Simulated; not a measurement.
**Geometry relaxation, with input and output: C₃H₄Si**

System: C₃H₄Si.
Method: RKS PBE-D4/def2-SVP.

Figures and captions count atoms from 1; the log counts them from 0 in places.

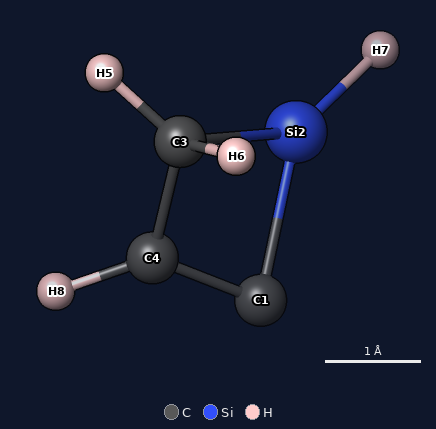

Fig. 1: The starting structure (ball-and-stick view, seen at a tilt; atoms are numbered from 1 in the order of the input).

## The input
```yaml
crystal:
  periodic: [false, false, false]
  atoms:
    - {symbol: C, position_ang: [-1.059022, -0.319136, 0.702093]}
    - {symbol: Si, position_ang: [0.593413, -0.574780, 1.423575]}
    - {symbol: C, position_ang: [0.914951, 0.508778, -0.206249]}
    - {symbol: C, position_ang: [-0.366866, -0.153465, -0.473006]}
    - {symbol: H, position_ang: [1.754266, 0.310632, -0.870330]}
    - {symbol: H, position_ang: [0.832612, 1.561231, 0.047544]}
    - {symbol: H, position_ang: [1.203363, -1.038283, 2.619203]}
    - {symbol: H, position_ang: [-0.605247, -0.626315, -1.429850]}
basis:
  gaussian: {orbitals: def2-SVP}
hamiltonian: {xc: pbe, dispersion: d4}
relax: {f_tol: 0.03, max_steps: 250}
```

Hardware: 2 threads of Arm Neoverse V2, 23 GiB of memory available, shared host.

Launch command:
```bash
dft run in.yaml --threads 2 --pin off --events-out ev --progress --plain --max-ram 4352MiB
```

## Output
```
Functional definition: PBE
  name "PBE"
  cite "Perdew, Burke & Ernzerhof, Phys. Rev. Lett. 77, 3865 (1996) doi:10.1103/PhysRevLett.77.3865"
  parent pbe
  parameter kappa = 0.804
  parameter beta = 0.06672455060314922
  exchange = pbe_x(kappa = kappa, mu = beta*pi^2/3)
  correlation = pbe_c(beta = beta)
902 factors; their error is unknown
mean field evaluation 1: about -11018.9663 eV, gradient 7.1e1 eV
mean field evaluation 2: about -10906.9316 eV, gradient 1.8e2 eV
mean field evaluation 4: about -11013.6977 eV, gradient 6.8e1 eV
mean field evaluation 8: about -11035.0885 eV, gradient 5.7e-1 eV
mean field evaluation 16: about -11035.0260 eV, gradient 2.5e-3 eV
mean field -11035.02601108 eV, -405.5297260979 hartree, gradient 4.9e-5 eV, S^2 0.000000; 1 other end points of the search recorded, 0 dependent functions left out
the calculation of the forces begins
reference -11035.02604010 eV, -405.5297271643 hartree; 18, 18 occupied and 62, 62 virtual orbitals, 902 factors
relax step   1: F+E_penalty+E_count = -11035.18649939 eV  Δ(F+E_penalty+E_count) = +0.000e0 eV  max|allowed force component| = 2.924e0 eV/Å  Δτ_max = 0.0000 Å  (49 SCF iters, accepted)
these checks for a lower state are left out or cut short: starts, cluster_reference, orbital_swaps, neighbouring_geometries, increment
902 factors; their error is unknown
mean field evaluation 32: about -11035.6382 eV, gradient 9.5e-6 eV
mean field -11035.63815368 eV, -405.5522219237 hartree, gradient 1.8e-5 eV, S^2 0.000000; 0 other end points of the search recorded, 0 dependent functions left out
the calculation of the forces begins
reference -11035.63818297 eV, -405.5522229998 hartree; 18, 18 occupied and 62, 62 virtual orbitals, 902 factors
relax step   2: F+E_penalty+E_count = -11035.79694523 eV  Δ(F+E_penalty+E_count) = -6.104e-1 eV  max|allowed force component| = 1.473e0 eV/Å  Δτ_max = 0.1723 Å  (37 SCF iters, accepted)
these checks for a lower state are left out or cut short: starts, cluster_reference, orbital_swaps, neighbouring_geometries, increment
902 factors; their error is unknown
mean field -11035.92889596 eV, -405.5629065052 hartree, gradient 1.5e-5 eV, S^2 0.000000; 0 other end points of the search recorded, 0 dependent functions left out
the calculation of the forces begins
reference -11035.92892553 eV, -405.5629075921 hartree; 18, 18 occupied and 62, 62 virtual orbitals, 902 factors
relax step   3: F+E_penalty+E_count = -11036.08721667 eV  Δ(F+E_penalty+E_count) = -2.903e-1 eV  max|allowed force component| = 7.158e-1 eV/Å  Δτ_max = 0.1979 Å  (37 SCF iters, accepted)
these checks for a lower state are left out or cut short: starts, cluster_reference, orbital_swaps, neighbouring_geometries, increment
902 factors; their error is unknown
mean field -11036.07721824 eV, -405.5683572484 hartree, gradient 2.0e-5 eV, S^2 0.000000; 0 other end points of the search recorded, 0 dependent functions left out
the calculation of the forces begins
reference -11036.07724795 eV, -405.5683583405 hartree; 18, 18 occupied and 62, 62 virtual orbitals, 902 factors
relax step   4: F+E_penalty+E_count = -11036.23634172 eV  Δ(F+E_penalty+E_count) = -1.491e-1 eV  max|allowed force component| = 7.672e-1 eV/Å  Δτ_max = 0.1946 Å  (29 SCF iters, accepted)
these checks for a lower state are left out or cut short: starts, cluster_reference, orbital_swaps, neighbouring_geometries, increment
902 factors; their error is unknown
mean field -11036.16372424 eV, -405.5715362854 hartree, gradient 1.5e-5 eV, S^2 0.000000; 0 other end points of the search recorded, 0 dependent functions left out
the calculation of the forces begins
reference -11036.16375416 eV, -405.5715373849 hartree; 18, 18 occupied and 62, 62 virtual orbitals, 902 factors
relax step   5: F+E_penalty+E_count = -11036.32352368 eV  Δ(F+E_penalty+E_count) = -8.718e-2 eV  max|allowed force component| = 4.858e-1 eV/Å  Δτ_max = 0.1950 Å  (29 SCF iters, accepted)
these checks for a lower state are left out or cut short: starts, cluster_reference, orbital_swaps, neighbouring_geometries, increment
902 factors; their error is unknown
mean field -11035.96473825 eV, -405.5642236853 hartree, gradient 1.4e-5 eV, S^2 0.000000; 0 other end points of the search recorded, 0 dependent functions left out
the calculation of the forces begins
reference -11035.96476782 eV, -405.5642247718 hartree; 18, 18 occupied and 62, 62 virtual orbitals, 902 factors
relax step   6: F+E_penalty+E_count = -11036.12652860 eV  Δ(F+E_penalty+E_count) = +1.970e-1 eV  max|allowed force component| = 1.530e0 eV/Å  Δτ_max = 0.1956 Å  (38 SCF iters, rejected (line search))
these checks for a lower state are left out or cut short: starts, cluster_reference, orbital_swaps, neighbouring_geometries, increment
902 factors; their error is unknown
mean field evaluation 64: about -11036.2070 eV, gradient 3.5e0 eV
mean field -11036.19532363 eV, -405.5726975415 hartree, gradient 1.4e-5 eV, S^2 0.000000; 0 other end points of the search recorded, 0 dependent functions left out
the calculation of the forces begins
reference -11036.19535349 eV, -405.5726986390 hartree; 18, 18 occupied and 62, 62 virtual orbitals, 902 factors
relax step   7: F+E_penalty+E_count = -11036.35570302 eV  Δ(F+E_penalty+E_count) = -3.218e-2 eV  max|allowed force component| = 1.531e-1 eV/Å  Δτ_max = 0.0952 Å  (31 SCF iters, accepted)
these checks for a lower state are left out or cut short: starts, cluster_reference, orbital_swaps, neighbouring_geometries, increment
902 factors; their error is unknown
mean field -11036.19754112 eV, -405.5727790328 hartree, gradient 1.5e-5 eV, S^2 0.000000; 0 other end points of the search recorded, 0 dependent functions left out
the calculation of the forces begins
reference -11036.19757097 eV, -405.5727801296 hartree; 18, 18 occupied and 62, 62 virtual orbitals, 902 factors
relax step   8: F+E_penalty+E_count = -11036.35804807 eV  Δ(F+E_penalty+E_count) = -2.345e-3 eV  max|allowed force component| = 5.870e-2 eV/Å  Δτ_max = 0.0294 Å  (31 SCF iters, accepted)
these checks for a lower state are left out or cut short: starts, cluster_reference, orbital_swaps, neighbouring_geometries, increment
902 factors; their error is unknown
mean field -11036.19695449 eV, -405.5727574745 hartree, gradient 1.5e-5 eV, S^2 0.000000; 0 other end points of the search recorded, 0 dependent functions left out
the calculation of the forces begins
reference -11036.19698432 eV, -405.5727585707 hartree; 18, 18 occupied and 62, 62 virtual orbitals, 902 factors
relax step   9: F+E_penalty+E_count = -11036.35742617 eV  Δ(F+E_penalty+E_count) = +6.219e-4 eV  max|allowed force component| = 1.091e-1 eV/Å  Δτ_max = 0.0242 Å  (32 SCF iters, rejected (line search))
these checks for a lower state are left out or cut short: starts, cluster_reference, orbital_swaps, neighbouring_geometries, increment
902 factors; their error is unknown
mean field -11036.19794810 eV, -405.5727939889 hartree, gradient 1.5e-5 eV, S^2 0.000000; 0 other end points of the search recorded, 0 dependent functions left out
the calculation of the forces begins
reference -11036.19797795 eV, -405.5727950859 hartree; 18, 18 occupied and 62, 62 virtual orbitals, 902 factors
relax step  10: F+E_penalty+E_count = -11036.35845230 eV  Δ(F+E_penalty+E_count) = -4.042e-4 eV  max|allowed force component| = 1.469e-2 eV/Å  Δτ_max = 0.0100 Å  (32 SCF iters, accepted)
902 factors; their error is unknown
mean field evaluation 96: about -11033.6850 eV, gradient 2.9e1 eV
```

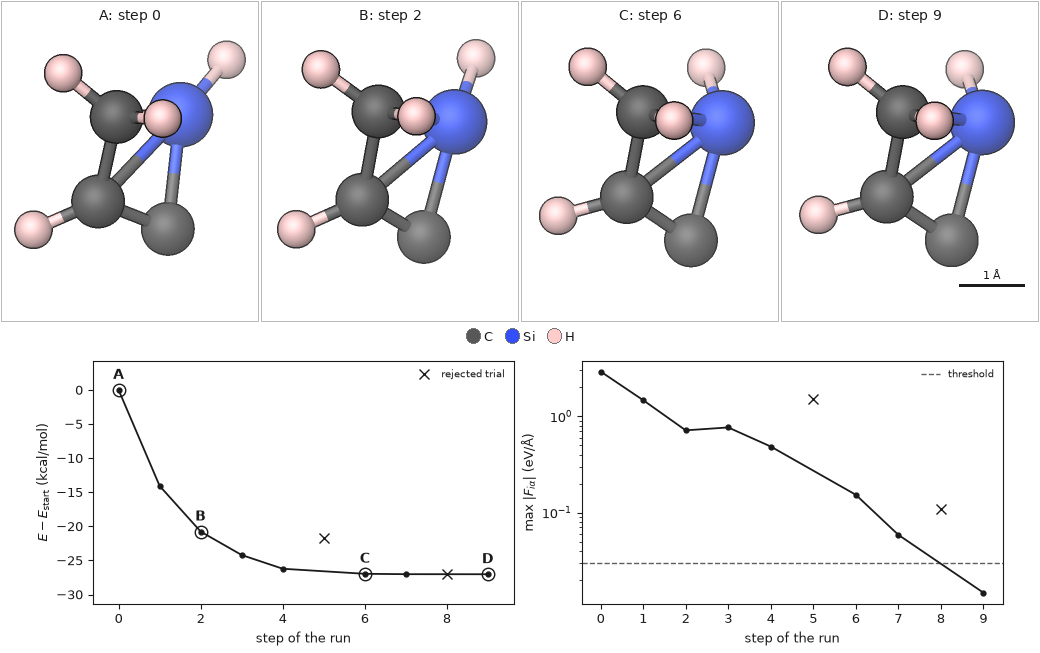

Fig. 2: Frames of the relaxation (ball-and-stick view, seen at a tilt) above the curves, on which the letters mark them (the first geometry is step 0 here and step 1 in the log).

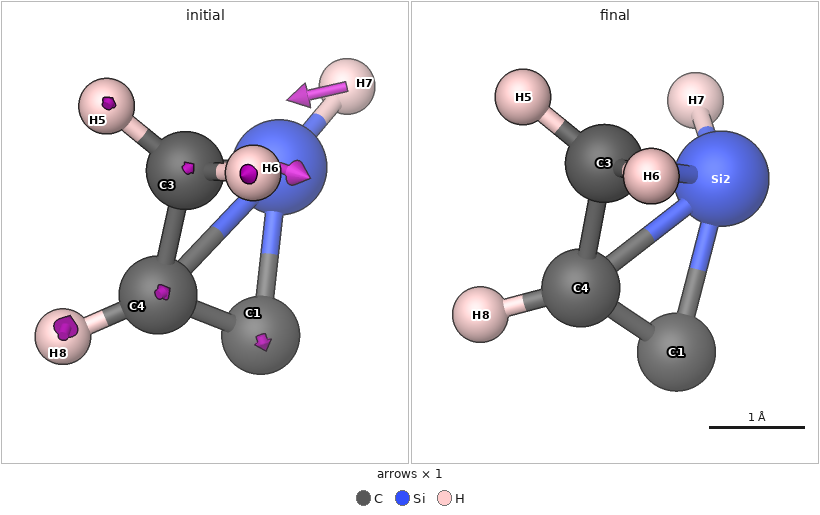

Fig. 3: Before (left) and after (right) the relaxation, at one scale (ball-and-stick view, seen at a tilt). The pink arrows give the displacements, at true length. H7 moves most after the best rigid fit: 0.67 Å. By element the largest moves are H 0.67 Å, Si 0.47 Å, C 0.19 Å. Among the contacts that change: Si2–C4 2.167 → 2.004 Å, Si2–H7 1.420 → 1.513 Å, Si2–C3 1.983 → 1.915 Å, C1–Si2 1.821 → 1.886 Å. Among the angles that change: C4–Si2–H7 172.2° → 118.1°, C3–Si2–H7 143.2° → 117.5°, C1–Si2–H7 140.3° → 119.7°. The energy falls by 27.0 kcal/mol in 9 geometry steps. The largest force component goes from 2.9 to 0.015 eV/Å. The line search rejected the trial steps at points 5, 8 (counted from 0) and went back. (Atoms are counted from 1 in the order of the input.)

```
mean field -11036.19794810 eV, -405.5727939889 hartree, gradient 1.9e-5 eV, S^2 0.000000; 1 other end points of the search recorded, 0 dependent functions left out
the calculation of the forces begins
reference -11036.19797795 eV, -405.5727950859 hartree; 18, 18 occupied and 62, 62 virtual orbitals, 902 factors
Total energy: -11036.35848215 eV, -405.5786935065 hartree
Atom 0 at    -1.248151    -0.347763     0.732423 Å, force     0.010580     0.003318    -0.004056 eV/Å
Atom 1 at     0.436131    -0.142507     1.555386 Å, force    -0.014694     0.005594    -0.007612 eV/Å
Atom 2 at     0.971375     0.598282    -0.127810 Å, force     0.005497     0.003048    -0.001614 eV/Å
Atom 3 at    -0.326112    -0.190041    -0.297635 Å, force     0.004515    -0.006084     0.011761 eV/Å
Atom 4 at     1.830211     0.274085    -0.748613 Å, force     0.001187     0.003567    -0.000714 eV/Å
Atom 5 at     0.831480     1.694091    -0.164138 Å, force    -0.002803     0.001304    -0.002633 eV/Å
Atom 6 at     1.181291    -1.362600     2.050231 Å, force     0.003336    -0.010603     0.004682 eV/Å
Atom 7 at    -0.408755    -0.854885    -1.186864 Å, force    -0.007617    -0.000143     0.000186 eV/Å
Dipole moment:     0.659064     0.094921    -0.153258 e Å
```

## Trajectory as extended XYZ (Å, eV, eV/Å), 10 frames, from step=1 to step=10
```
8
Properties=species:S:1:pos:R:3:forces:R:3 step=1 energy=-11035.18650
C    -1.0590   -0.3191    0.7021   -0.9462  -1.1214   1.0571
Si    0.5934   -0.5748    1.4236   -1.7617   2.1445  -2.9238
C     0.9150    0.5088   -0.2062    2.0435  -0.3328   0.7735
C    -0.3669   -0.1535   -0.4730   -0.3291  -0.4838   1.0773
H     1.7543    0.3106   -0.8703    0.5509   0.0548  -0.5513
H     0.8326    1.5612    0.0475    0.0045   0.6716  -0.0429
H     1.2034   -1.0383    2.6192    0.6835  -0.8439   1.1819
H    -0.6052   -0.6263   -1.4299   -0.2453  -0.0890  -0.5718
8
Properties=species:S:1:pos:R:3:forces:R:3 step=2 energy=-11035.79695
C    -1.1176   -0.4805    0.7160   -0.2780  -0.3246   0.1071
Si    0.5502   -0.4543    1.4499   -1.1909   1.4734  -1.1879
C     0.9575    0.5100   -0.1935    0.9173   0.0057   0.5194
C    -0.3754   -0.1613   -0.4266   -0.0272  -0.6669   0.8711
H     1.7850    0.2910   -0.8921    0.1420  -0.0237  -0.1513
H     0.8777    1.5957   -0.0201    0.0239   0.1823  -0.0822
H     1.2093   -1.0784    2.6164    0.4851  -0.6584   0.0285
H    -0.6193   -0.5534   -1.4370   -0.0723   0.0122  -0.1047
8
Properties=species:S:1:pos:R:3:forces:R:3 step=3 energy=-11036.08722
C    -1.1901   -0.5491    0.7226    0.4610   0.4994  -0.5136
Si    0.4646   -0.2812    1.4931    0.1009  -0.4092   0.2831
C     0.9922    0.5209   -0.1641   -0.1156   0.5084   0.1235
C    -0.3616   -0.1997   -0.3736   -0.3556  -0.2702   0.3306
H     1.8159    0.2691   -0.8755   -0.0925  -0.0954   0.2800
H     0.8962    1.6322   -0.0847   -0.0285  -0.2839  -0.1671
H     1.2506   -1.1743    2.5130   -0.1767   0.2119  -0.7158
H    -0.6003   -0.5493   -1.4177    0.2069  -0.1609   0.3792
8
Properties=species:S:1:pos:R:3:forces:R:3 step=4 energy=-11036.23634
C    -1.2190   -0.4452    0.7451   -0.1356   0.0805  -0.6612
Si    0.4325   -0.2390    1.4896    0.6570  -0.3475   0.7672
C     0.9820    0.5490   -0.1316    0.0812   0.4504  -0.3507
C    -0.3539   -0.2058   -0.3446   -0.2867  -0.0947   0.0694
H     1.8400    0.2601   -0.7864   -0.1633  -0.0143   0.1877
H     0.8592    1.6596   -0.1315    0.0045  -0.3208  -0.0309
H     1.2631   -1.2449    2.3321   -0.2958   0.2528  -0.4793
H    -0.5366   -0.6652   -1.3597    0.1387  -0.0064   0.4978
8
Properties=species:S:1:pos:R:3:forces:R:3 step=5 energy=-11036.32352
C    -1.2515   -0.3738    0.7490    0.0936  -0.0398  -0.4449
Si    0.4261   -0.1876    1.5215    0.3723  -0.1527   0.4408
C     0.9769    0.5855   -0.1167   -0.0587   0.0899  -0.2761
C    -0.3465   -0.1984   -0.3102   -0.0707  -0.1133  -0.1578
H     1.8470    0.2624   -0.7335   -0.1462   0.0125   0.0772
H     0.8362    1.6872   -0.1815    0.0179  -0.2043   0.0898
H     1.2384   -1.3267    2.1568   -0.2263   0.2215  -0.2148
H    -0.4591   -0.7799   -1.2725    0.0181   0.1862   0.4858
8
Properties=species:S:1:pos:R:3:forces:R:3 step=6 energy=-11036.12653 accepted=F
C    -1.1593   -0.4500    0.7254   -1.5300   0.3424   0.9344
Si    0.4592   -0.0530    1.5766    0.0845  -1.0674   0.4594
C     0.9600    0.5837   -0.1323    0.8938   0.8490  -0.1082
C    -0.3046   -0.1630   -0.2834   -0.1196   0.0318   0.1716
H     1.7867    0.2273   -0.7652    0.2693   0.1023  -0.1111
H     0.8091    1.6626   -0.1736    0.1837   0.5953  -0.1593
H     1.0998   -1.3654    2.0242    0.2279   0.2549   0.0499
H    -0.3835   -0.7737   -1.1587   -0.0095  -1.1083  -1.2368
8
Properties=species:S:1:pos:R:3:forces:R:3 step=7 energy=-11036.35570
C    -1.2482   -0.3654    0.7305   -0.0731   0.0160   0.0785
Si    0.4312   -0.1446    1.5521    0.0990  -0.1531   0.0770
C     0.9706    0.5967   -0.1252   -0.0364  -0.0386   0.0078
C    -0.3329   -0.1924   -0.2982    0.1196   0.0740  -0.1131
H     1.8297    0.2620   -0.7406    0.0008   0.0165  -0.0041
H     0.8379    1.6928   -0.1706   -0.0223   0.0097  -0.0068
H     1.2006   -1.3527    2.0734   -0.0894   0.1179  -0.0610
H    -0.4214   -0.8276   -1.2084    0.0018  -0.0424   0.0217
8
Properties=species:S:1:pos:R:3:forces:R:3 step=8 energy=-11036.35805
C    -1.2454   -0.3525    0.7343   -0.0587  -0.0029   0.0081
Si    0.4360   -0.1421    1.5556    0.0317  -0.0349   0.0245
C     0.9711    0.6001   -0.1255   -0.0011  -0.0357  -0.0161
C    -0.3268   -0.1910   -0.2960    0.0361   0.0258  -0.0263
H     1.8299    0.2696   -0.7430    0.0075   0.0165  -0.0088
H     0.8299    1.6950   -0.1732    0.0020   0.0138   0.0162
H     1.1827   -1.3640    2.0529   -0.0107   0.0344  -0.0088
H    -0.4100   -0.8464   -1.1921   -0.0068  -0.0170   0.0113
8
Properties=species:S:1:pos:R:3:forces:R:3 step=9 energy=-11036.35743 accepted=F
C    -1.2482   -0.3467    0.7308   -0.0105  -0.0018   0.0550
Si    0.4342   -0.1439    1.5543    0.0359   0.0376   0.0248
C     0.9725    0.6012   -0.1316   -0.0402  -0.0639   0.0458
C    -0.3228   -0.1911   -0.2949    0.0176   0.0363  -0.1091
H     1.8232    0.2800   -0.7638    0.0367  -0.0087   0.0190
H     0.8378    1.6975   -0.1559   -0.0389   0.0092  -0.0189
H     1.1733   -1.3655    2.0531    0.0060  -0.0176  -0.0006
H    -0.4026   -0.8629   -1.1790   -0.0065   0.0088  -0.0158
8
Properties=species:S:1:pos:R:3:forces:R:3 step=10 energy=-11036.35845
C    -1.2482   -0.3478    0.7324    0.0106   0.0033  -0.0041
Si    0.4361   -0.1425    1.5554   -0.0147   0.0056  -0.0076
C     0.9714    0.5983   -0.1278    0.0055   0.0030  -0.0016
C    -0.3261   -0.1900   -0.2976    0.0045  -0.0061   0.0118
H     1.8302    0.2741   -0.7486    0.0012   0.0036  -0.0007
H     0.8315    1.6941   -0.1641   -0.0028   0.0013  -0.0026
H     1.1813   -1.3626    2.0502    0.0033  -0.0106   0.0047
H    -0.4088   -0.8549   -1.1869   -0.0076  -0.0001   0.0002
```

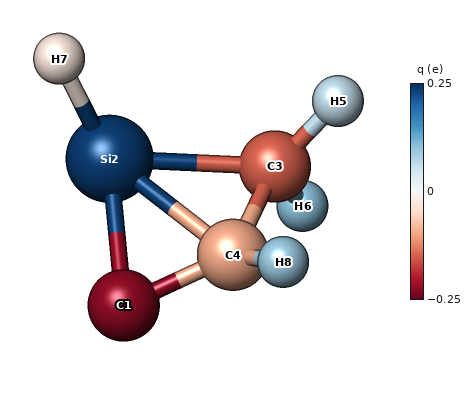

Fig. 4: Mulliken charges, as the colour of each atom (ball-and-stick view, seen at a tilt; atoms are numbered from 1 in the order of the input). By element: C −0.22 to −0.09, Si +0.24 and H −0.03 to +0.10 e.

## Summary

- outcome: converged
- total energy: −11036.3585 eV
- mean-field energy: −11036.1980 eV
- dispersion energy: −0.1605 eV
- SCF solution under orbital rotations: stable
- largest force (length of the vector) at the end: 0.017 eV/Å
- dipole moment: 3.28 D
- wall time: 12 s (CPU time 21 s)
- peak memory: 0.11 GiB
